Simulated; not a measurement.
# How the atoms sit in GaAs

GaAs, cubic, space group F4̄3m (No. 216), with a = 5.745 Å. Cell and atoms were relaxed with PBE.

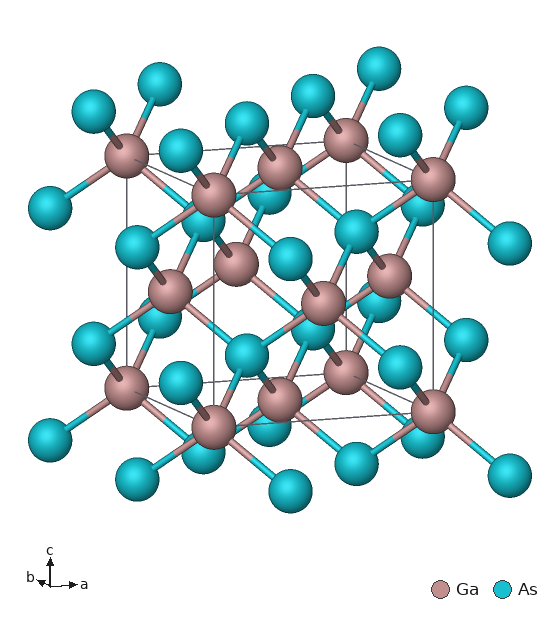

The frame is the conventional cell. Atoms beyond the cell are drawn where they complete the neighbours of those inside.

Around each Ga lie four As, at the corners of a regular tetrahedron, 2.49 Å away. The GaAs₄ tetrahedra share corners with one another. Each As is bound to four Ga. Taken together, the bonds run through the whole crystal in three dimensions.

With 4 formula units in a cell of 189.6 Å³ the density is 5.07 g/cm³.

Measured cost: 3.3 s on 1 × NVIDIA GB200 (shared by up to 2 runs) with 32 threads of Arm Neoverse V2, shared host (cell relaxation, PBE, GaAs, 2 atoms, k-mesh 9×9×9, cutoff 420 eV).
